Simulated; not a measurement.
# BeS (F-43m): thermal expansion from first principles

How much does BeS expand with temperature?

What experiment has found for this phase:
- heat capacity C_P per formula unit 34.2 J/mol/K and bulk modulus 105 GPa near room temperature (given in “High-Throughput Prediction of Finite-Temperature Properties using the Quasi-Harmonic Approximation”, 2016, arXiv:1603.06924)

Calculated with an electronic-structure code; DFT r2SCAN, scalar-relativistic, plane waves, PAW.

The database entry behind the starting cell differs from later determinations by our own check (0.1 to 0.3 % short, probably kX units), so it need not match the best structure at ambient conditions.

## 1. Set-up

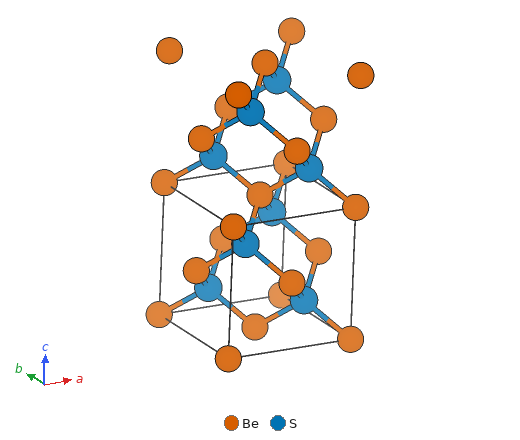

Start, viewed slightly off an axis; beryllium orange, sulfur blue. 1×1×2 cells are drawn. This picture shows the conventional cell, with its axes. Bonds to atoms that aren't drawn are left out. Some periodic images of atoms are drawn too.

## 2. A first coarse run

A cheap single point shows whether the cell is a metal or an insulator and how far it is from rest; that sets the k-mesh and the occupations of what follows.

File input.yaml:

```yaml
crystal:
  lattice:
    - [0.0, 2.425, 2.425]
    - [2.425, 0.0, 2.425]
    - [2.425, 2.425, 0.0]
  atoms:
    - { symbol: Be, position: [0.0, 0.0, 0.0] }
    - { symbol: S, position: [0.25, 0.25, 0.25] }
kpoints:
  mp_grid: { grid: [6, 6, 6] }
hamiltonian:
  xc: r2scan
scf:
  occupations: { method: gaussian, width: 0.1 }
output:
  forces: true
  stress: true
  eigenvalues: true
```

Started as:

```console
> dft run input.yaml --threads 4 --pin off --max-ram 16384MiB --backend cpu --events-out ev --progress --plain --runs-dir out
```

Numbers of over 12 decimals in the logs are rounded to 6 here.

Output:

```text
Engine: dft, x86_64-unknown-linux-gnu
Pseudopotentials: kind: paw
Pseudopotential: Be, paw, valence charge 2, recommended cutoff 500 eV (meta_gga), Be.paw
Pseudopotential: S, paw, valence charge 6, recommended cutoff 500 eV (meta_gga), S.paw
Functional definition: r2SCAN
  parameter k0 = 0.174
  parameter k1 = 0.065
  parameter a1 = 4.9479
  exchange = r2scan_x(k0 = k0, k1 = k1, a1 = a1)
  correlation = r2scan_c
Crystal: 2 atoms, lattice volume = 28.521 Å³
Basis set: ecut = 500 eV, 725 PW (Γ), exchange–correlation on 108×108×108 points (64 copies of the dense FFT grid, shifted against one another)
Bands: 8, of which v1, the nominal top of the filled ones, is band 4 counted from 1 (3 counted from 0)
Symmetry: 24 space group operations
Space group: F-43m (ITA 216), of the structure as read, at distance tolerance 3.1e-5 Å
k-points: 16 of 216 (time reversal used)
Non-local potential: Be, projectors of the file, l = 0: 2, l = 1: 2, l = 2: 1
Non-local potential: S, projectors of the file, l = 0: 2, l = 1: 2, l = 2: 2
PAW form: soft (Blöchl's): semilocal exchange-correlation on the pseudo side does not see the compensation charge
PAW frozen core: Be, regenerated for the run's functional (the file was generated under x = pbe(κ = 0.804, μ = 0.219515), c = pbe(β = 0.066725))
PAW frozen core: S, regenerated for the run's functional (the file was generated under x = pbe(κ = 0.804, μ = 0.219515), c = pbe(β = 0.066725))
PAW one-centre angular grid: Be, 302 points (default); XC on 255 of its mesh's 2635 points in the sphere
PAW one-centre angular grid: S, 302 points (default); XC on 160 Gauss nodes
Initial density: superposition of atomic densities (neutral atoms: chi_scale 0, normalization atom), corrected by the library's trained network
Initial wavefunctions: pseudopotential atomic-orbital guess
Functional: x = r2scan, c = r2scan; τ floored in thin density (d = 2e-4 eV/Å³)
SCF iter   1: F=—  HF=-1001.517955 eV  |F-HF|=—  |Δ(HF+E_count)|=         —  Δρ=4.82e-3  dr2=5.34e-3  dr2_τ=2.99e-2  ethr=1.77e-3  ⟨swp⟩=5.2  Hψ=1057  notcnv=0
preconditioner: auto → none  [insulator: Δε(μ)=3.468 eV  Ē_g=13.645 eV  σ=0.100 eV  W_gap=1.00  n_scr=0 (ndim 8)  ℏωp=19.7 eV  f_vac=0.000  D(μ)=0.00/eV (n_scr^D=0)  ε∞_Penn≈3.1]
SCF iter   2: F=—  HF=-1001.591999 eV  |F-HF|=—  |Δ(HF+E_count)|=   7.40e-2  Δρ=3.10e-3  dr2=2.12e-3  dr2_τ=2.87e-5  ethr=6.67e-5  ⟨swp⟩=2.0  Hψ=384  notcnv=0
SCF iter   3: F=—  HF=-1001.592587 eV  |F-HF|=—  |Δ(HF+E_count)|=   5.88e-4  Δρ=1.40e-3  dr2=7.99e-4  dr2_τ=3.09e-5  ethr=2.66e-5  ⟨swp⟩=2.0  Hψ=193  notcnv=0
SCF iter   4: F=—  HF=-1001.592595 eV  |F-HF|=—  |Δ(HF+E_count)|=   7.86e-6  Δρ=3.70e-4  dr2=5.55e-5  dr2_τ=5.04e-7  ethr=9.99e-6  ⟨swp⟩=2.2  Hψ=184  notcnv=0
SCF iter   5: F=—  HF=-1001.592605 eV  |F-HF|=—  |Δ(HF+E_count)|=   1.01e-5  Δρ=2.17e-5  dr2=1.44e-7  dr2_τ=3.46e-9  ethr=6.93e-7  ⟨swp⟩=2.1  Hψ=185  notcnv=0
SCF iter   6: F=-1001.592605 eV  HF=-1001.592605 eV  |F-HF|=1.62e-9  |Δ(HF+E_count)|=   1.11e-7  Δρ=2.89e-6  dr2=1.05e-9  dr2_τ=1.24e-10  ethr=1.25e-9  ⟨swp⟩=5.3  Hψ=671  notcnv=0
SCF 1 converged in 6 iterations: F = -1001.592605 eV  dr2 = 1.05e-9
  greatest PAW one-centre occupation: 0.868 electrons in one spin orbital (limit 2), on the S atom at site 1 (counted from 0), in its partial waves of l = 0
SCF converged after 6 iterations
Free energy (F): -1001.592605 eV
Harris-Foulkes:  -1001.592605 eV  (|F-HF|=1.62e-9)
Internal energy: -1001.592605 eV  (E = F + TS)
E sigma→0 (E₀):  -1001.592605 eV
Fermi energy:    6.913890 eV
--- Per-component energies (eV) ---
  E_band       = -1.715260
  E_kinetic    = 128.233572
  E_local      = -115.315355  (includes V_loc(G=0)·N_el)
  E_nonlocal   = 32.331945
  E_hartree    = 35.881370
  E_xc         = -111.336006
  E_vxc        = -117.614952  (∫ρ·V_xc dr)
  E_paw        = -670.445949  (= ΣΔE_a)
  E_vpaw       = -6.425188  (= ΣTr[D̂ρ^β])
  E_aug_tail   = 0.000001  (compensation charges beyond the density's cutoff)
  E_vtau       = 5.311982  (kinetic-family band-sum trace: ∫τ·v_τ [+ j·A + Jᵃ·Aᵃ] dr)
  E_ewald      = -300.820390
  E_core_change = -0.121794  (= ΣΔE_core)
  E_smearing   = -0.000000  (= −TS)
  E_closure    = -0.000000  (closes the sum)
  Σ components = -1001.592605   (vs F -1001.592605, Δ=0.00e0)
--- Forces (eV/Å), atoms counted from 1 ---
  atom   1  Be     0.00000000    -0.00000000     0.00000000
  atom   2  S      0.00000000    -0.00000000    -0.00000000
  max |Σ_I F_I| component: 3.47e-16 eV/Å
--- Stress (GPa, compression-positive) ---
        1.181461      -0.000000      -0.000000
        0.000000       1.181461       0.000000
       -0.000000       0.000000       1.181461
  P = ⅓ Tr σ = 1.1815 GPa (11.815 kbar)
--- Band table (eV; the first three rows and the last of 16) ---
  k-point 0: bands = ["-9.1678", "5.1325", "5.1325", "5.1325", "11.3591", "11.3591", "11.3591", "11.8176"]
  k-point 1: bands = ["-8.8430", "3.2123", "4.8018", "4.8018", "11.3494", "11.9455", "11.9455", "13.7613"]
  k-point 2: bands = ["-8.0339", "0.4434", "4.2851", "4.2851", "11.2569", "12.3587", "12.3587", "16.3881"]
  k-point 15: bands = ["-6.8745", "0.3722", "1.6131", "1.8750", "10.7710", "12.3122", "15.9888", "16.3321"]
```

It took 0.48 s on 4 threads of Intel Xeon Platinum 8488C (Sapphire Rapids), shared host; peak memory 0.41 GiB; 1.3 s of CPU time.

A gap read on the k-mesh alone can miss the band edges.

Numbers from this step:

- pressure: 1.181 GPa
- gap on the k-mesh: 3.563 eV
- volume per atom: 14.26 Å³

The start is under 1.2 GPa at this level and looks like an insulator or semiconductor on this mesh.

## 3. Relaxation

The vibrations must be taken about the equilibrium of this functional, not about the starting cell, so the structure is relaxed.

input.yaml, the sections that differ from step 2:

```yaml
kpoints:
  mp_grid: { grid: [8, 8, 8] }
scf:
  occupations: { method: gaussian, width: 0.02 }
output:
  forces: true
  stress: true
  eigenvalues: true
  write_density: true
  write_potential: true
  elf: true
  volumetric_format: npy
relax:
  adjacent_minimum: "off"
  f_tol: 0.005
  max_steps: 80
  cell: { stress_tol: 0.05 }
# crystal, hamiltonian: as in step 2
```

Output:

```text
[...]
Crystal: 2 atoms, lattice volume = 28.521 Å³
Basis set: ecut = 500 eV, 725 PW (Γ), exchange–correlation on 108×108×108 points (64 copies of the dense FFT grid, shifted against one another)
Bands: 8, of which v1, the nominal top of the filled ones, is band 4 counted from 1 (3 counted from 0)
Symmetry: 24 space group operations
[...]
k-points: 29 of 512 (time reversal used)
[...]
SCF iter   1: F=—  HF=-1001.520594 eV  |F-HF|=—  |Δ(HF+E_count)|=         —  Δρ=4.79e-3  dr2=5.25e-3  dr2_τ=2.98e-2  ethr=1.77e-3  ⟨swp⟩=5.9  Hψ=1993  notcnv=0
[...]
SCF iter   6: F=-1001.594978 eV  HF=-1001.594978 eV  |F-HF|=9.59e-10  |Δ(HF+E_count)|=   1.58e-7  Δρ=3.16e-6  dr2=2.92e-9  dr2_τ=2.41e-10  ethr=5.93e-10  ⟨swp⟩=6.1  Hψ=1289  notcnv=0
SCF 1 converged in 6 iterations: F = -1001.594978 eV  dr2 = 2.92e-9
[...]
relax step   1: F+E_penalty+E_count = -1001.59497829 eV  Δ(F+E_penalty+E_count) = +0.000e0 eV  max|allowed force component| = 1.411e-16 eV/Å  Δτ_max = 0.0000 Å  P = +1.146 GPa  Ω = 28.521 Å³  (6 SCF iters, dr2 threshold 1.00e-7 eV, accepted)
Crystal: 2 atoms, lattice volume = 28.718 Å³
[...]
iter 1 solved again at ethr=1.36e-6 eV; its pass at ethr=3.10e-3 eV (dr2=1.09e-4 eV) is discarded
[...]
SCF iter   4: F=-1001.595939 eV  HF=-1001.595939 eV  |F-HF|=1.61e-9  |Δ(HF+E_count)|=   3.92e-7  Δρ=1.39e-5  dr2=3.81e-8  dr2_τ=1.24e-9  ethr=2.50e-9  ⟨swp⟩=9.3  Hψ=1666  notcnv=0
SCF 2 converged in 4 iterations: F = -1001.595939 eV  dr2 = 3.81e-8
[...]
relax step   2: F+E_penalty+E_count = -1001.59593906 eV  Δ(F+E_penalty+E_count) = -9.608e-4 eV  max|allowed force component| = 3.701e-17 eV/Å  Δτ_max = 0.0000 Å  P = +0.454 GPa  Ω = 28.718 Å³  energy of the carried Pulay correction = -2.003e-5 eV  (4 SCF iters, dr2 threshold 2.00e-7 eV, accepted)
Crystal: 2 atoms, lattice volume = 28.849 Å³
[...]
SCF iter   4: F=-1001.596114 eV  HF=-1001.596114 eV  |F-HF|=3.93e-11  |Δ(HF+E_count)|=   1.62e-7  Δρ=9.21e-6  dr2=1.61e-8  dr2_τ=5.27e-10  ethr=2.50e-9  ⟨swp⟩=9.0  Hψ=1659  notcnv=0
SCF 3 converged in 4 iterations: F = -1001.596114 eV  dr2 = 1.61e-8
relax step   3: F+E_penalty+E_count = -1001.59611357 eV  Δ(F+E_penalty+E_count) = -1.745e-4 eV  max|allowed force component| = 3.585e-17 eV/Å  Δτ_max = 0.0000 Å  P = +0.007 GPa  Ω = 28.849 Å³  energy of the carried Pulay correction = -3.320e-5 eV  (4 SCF iters, dr2 threshold 2.00e-7 eV, accepted)
[...]
SCF iter   1: F=—  HF=-1001.596144 eV  |F-HF|=—  |Δ(HF+E_count)|=         —  Δρ=1.21e-5  dr2=1.90e-8  dr2_τ=6.33e-9  ethr=4.19e-7  ⟨swp⟩=2.8  Hψ=2590  notcnv=0
eigensolver tolerance schedule: the retry pair's looser diagonalisation over-reported the residual by 1761.36 of it (diagonalisation noise at 0.31 of the residual, at the tolerance the schedule requests for it); recorded, not acted on — ethr = c·dr2/N_el stays at c = 1.0e-1
[...]
SCF iter   2: F=—  HF=-1001.596142 eV  |F-HF|=—  |Δ(HF+E_count)|=   2.11e-6  Δρ=5.20e-6  dr2=2.14e-9  dr2_τ=1.01e-9  ethr=2.38e-10  ⟨swp⟩=2.3  Hψ=356  notcnv=0
[...]
SCF iter   4: F=-1001.596142 eV  HF=-1001.596142 eV  |F-HF|=0.00e0  |Δ(HF+E_count)|=   1.33e-9  Δρ=8.48e-8  dr2=1.69e-12  dr2_τ=1.59e-13  ethr=1.00e-12  ⟨swp⟩=4.4  Hψ=1049  notcnv=0
SCF 4 converged in 4 iterations: F = -1001.596142 eV  dr2 = 1.69e-12
relax step   4: F+E_penalty+E_count = -1001.59614165 eV  Δ(F+E_penalty+E_count) = -2.808e-5 eV  max|allowed force component| = 4.626e-17 eV/Å  Δτ_max = 0.0000 Å  P = +0.008 GPa  Ω = 28.849 Å³  stress off target by 7.69e-3 GPa  SCF on the basis re-selected at this cell (its energy is not comparable with the rows above)  (4 SCF iters)
basis re-selected at this cell: Δ(F+E_penalty+E_count) = -2.808e-5 eV, ΔP = +0.000 GPa vs the last step (what re-selecting the basis moved, of the pressure what is left beyond the Pulay correction that the steps carried, after the strain that the cell walked since its last selection, with what the two solves' SCF thresholds leave and, on support functions, any second-order correction that the steps lacked; it is no m [...]
SCF converged after 4 iterations
Free energy (F): -1001.596142 eV
[...]
Internal energy: -1001.596142 eV  (E = F + TS)
E sigma→0 (E₀):  -1001.596142 eV
Fermi energy:    6.794152 eV
[...]
--- Stress (GPa, compression-positive) ---
        0.007688      -0.000000      -0.000000
       -0.000000       0.007688       0.000000
       -0.000000       0.000000       0.007688
  P = ⅓ Tr σ = 0.0077 GPa (0.077 kbar)
--- Band table (eV; the first three rows and the last of 29) ---
[...]
--- Relaxed structure (3 steps of the walk, 3 accepted, 1 SCFs on fresh bases) ---
  F+E_penalty+E_count = -1001.59614165 eV   max|allowed force component| = 4.626e-17 eV/Å   (the final SCF, on the basis selected at the relaxed cell)
  cell:  # Å, volume = 28.8486 Å³
    - [0, 2.434249, 2.434249]
    - [2.434249, 0, 2.434249]
    - [2.434249, 2.434249, 0]
  atoms:
    - { symbol: Be, position: [0, 0, 0] }
    - { symbol: S, position: [0.25, 0.25, 0.25] }
```

Wall time 2.2 s (4 threads); peak memory 0.46 GiB.

The steps of the relaxation:

```
step  energy less that of the first step (eV)  largest force component (eV/Å)  pressure (GPa)  volume (Å³)
   1                                   0.0000                          0.0000            1.15        28.52
   2                                  -0.0010                          0.0000            0.45        28.72
   3                                  -0.0011                          0.0000            0.01        28.85
  4*                                  -0.0012                          0.0000            0.01        28.85
```

Relaxation steps marked * repeat the geometry before them on a plane-wave basis chosen anew for their cell, so energy and pressure can jump there.

Forces are held to the 24 operations that the run works with; a distortion that breaks them can't arise in this run.

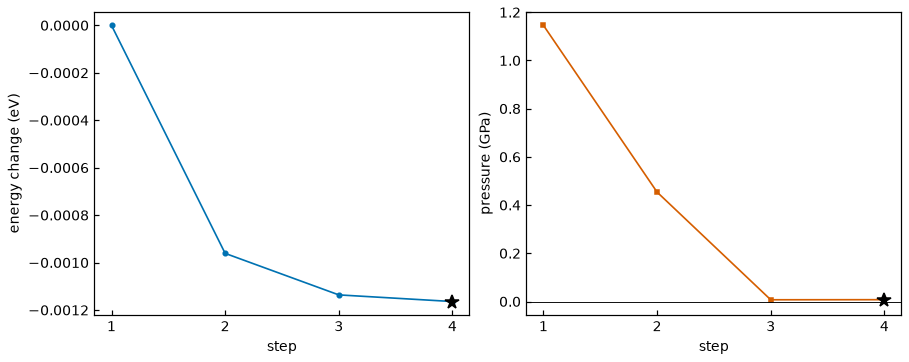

Energy and pressure along the relaxation. Stars mark steps on a basis chosen anew.

```csv
"conventional cell, symmetrised",before,after,change
a (Å),4.850,4.868,+0.4 %
b (Å),4.850,4.868,+0.4 %
c (Å),4.850,4.868,+0.4 %
volume (Å³/atom),14.26,14.42,+1.1 %
```

Final coordinates:

```
Be S
1.0
     0.00000    2.43425    2.43425
     2.43425    0.00000    2.43425
     2.43425    2.43425    0.00000
Be S
1 1
Direct
  0.00000 0.00000 0.00000
  0.25000 0.25000 0.25000
```

Numbers from this step:

```
pressure          : 0.007688 GPa
gap on the k-mesh : 3.589 eV
volume per atom   : 14.42 Å³
```

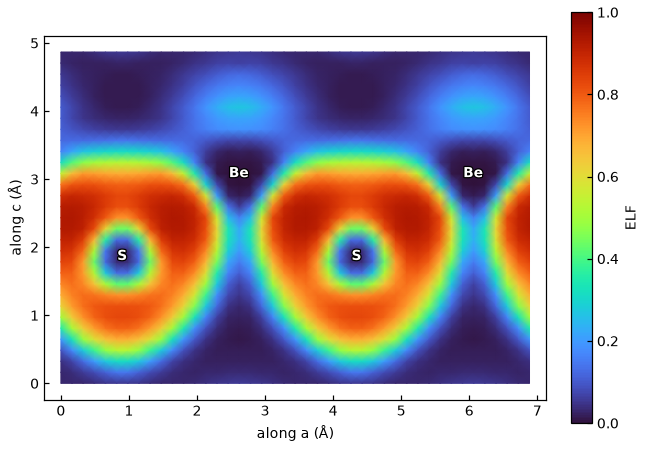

ELF in the ac plane of a cell with a along [110], b along [-110] and c along [001] of the cube at fractional y = 0.000, with atoms of Be and S within 0.2 Å of it. It is the smooth field of the valence electrons, not physical close to the nuclei. The map starts off the cell's origin, so that atoms lie inside it.

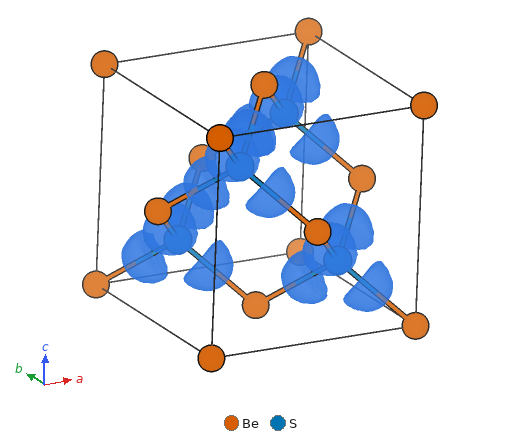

Surface of ELF = 0.85. Bonds to atoms that aren't drawn are left out.

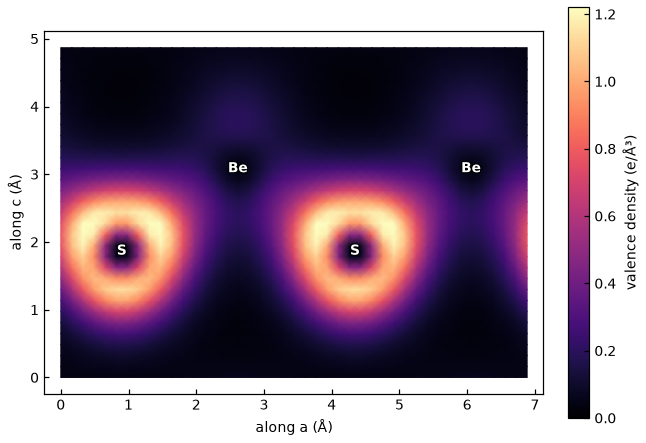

Valence density in the ac plane of a cell with a along [110], b along [-110] and c along [001] of the cube at fractional y = 0.000, with atoms of Be and S within 0.2 Å of it. It is the smooth field of the valence electrons, not physical close to the nuclei. The map starts off the cell's origin, so that atoms lie inside it.

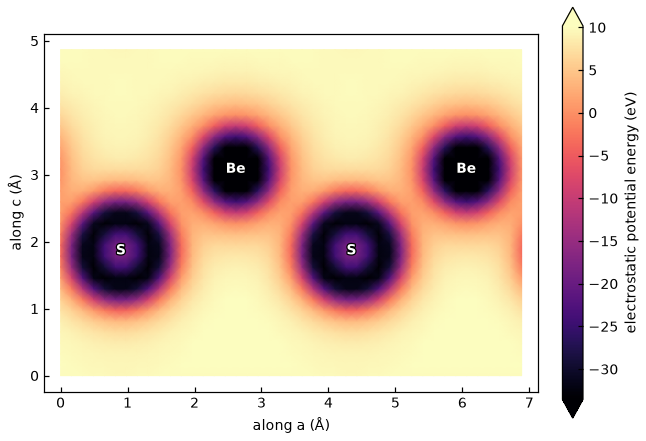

Electrostatic potential energy in the ac plane of a cell with a along [110], b along [-110] and c along [001] of the cube at fractional y = 0.000, with atoms of Be and S within 0.2 Å of it. With pseudopotentials it is smooth inside the atoms' cores, unlike the true potential. The map starts off the cell's origin, so that atoms lie inside it.

The relaxation ends with a pressure of 0.01 GPa.

## 4. Relaxing to small residual forces and stress

The thresholds are tightened for a last relaxation ahead of the phonons, and where mesh or smearing change with them the cell follows.

File input.yaml:

```yaml
crystal:
  lattice:
    - [0.0, 2.4342492579, 2.4342492579]
    - [2.4342492579, 0.0, 2.4342492579]
    - [2.4342492579, 2.4342492579, 0.0]
  atoms:
    - { symbol: Be, position: [0.0, 0.0, 0.0] }
    - { symbol: S, position: [0.25, 0.25, 0.25] }
kpoints:
  mp_grid: { grid: [8, 8, 8] }
hamiltonian:
  xc: r2scan
scf:
  occupations: { method: fixed }
output:
  forces: true
  stress: true
  eigenvalues: true
relax:
  adjacent_minimum: "off"
  f_tol: 0.001
  max_steps: 60
  cell: { stress_tol: 0.01 }
```

Output:

```text
[...]
Crystal: 2 atoms, lattice volume = 28.849 Å³
Basis set: ecut = 500 eV, 725 PW (Γ), exchange–correlation on 108×108×108 points (64 copies of the dense FFT grid, shifted against one another)
Bands: 8, of which v1, the nominal top of the filled ones, is band 4 counted from 1 (3 counted from 0)
Symmetry: 24 space group operations
[...]
k-points: 29 of 512 (time reversal used)
[...]
P = ⅓ Tr σ = 0.0077 GPa (0.077 kbar)
--- Band table (eV; the first three rows and the last of 29) ---
[...]
--- Relaxed structure (1 steps of the walk, 1 accepted, 1 SCFs on fresh bases) ---
[...]
cell:  # Å, volume = 28.8486 Å³
    - [0.0, 2.4342492579, 2.4342492579]
    - [2.4342492579, 0.0, 2.4342492579]
    - [2.4342492579, 2.4342492579, 0.0]
  atoms:
    - { symbol: Be, position: [0.0, 0.0, 0.0] }
    - { symbol: S, position: [0.25, 0.25, 0.25] }
[key lines of the parts left out:]
SCF converged after 4 iterations
Free energy (F): -1001.596142 eV
Fermi energy:    4.999596 eV
```

It took 1.1 s on 4 threads; peak memory 0.45 GiB.

Little changed from the start: no atom moved by 0.005 Å and no cell edge by 0.1 %.

Numbers from this step:

```yaml
pressure: 0.007690 GPa
```

The residual pressure is 0.0077 GPa, small enough for phonons.

(Continued in part 2 of 2.)

[Logs are printed without paths, hosts, clocks, repeated set-up lines and the standing remarks that a program may print on its own settings, such as how far it seeks lower states.]

[Hosts, paths, dates, database ids (printed as entryN), source tags and the programs' standing remarks are cut or masked in the printed files.]

[A step with changed settings may run another functional than the one named; its input shows which.]
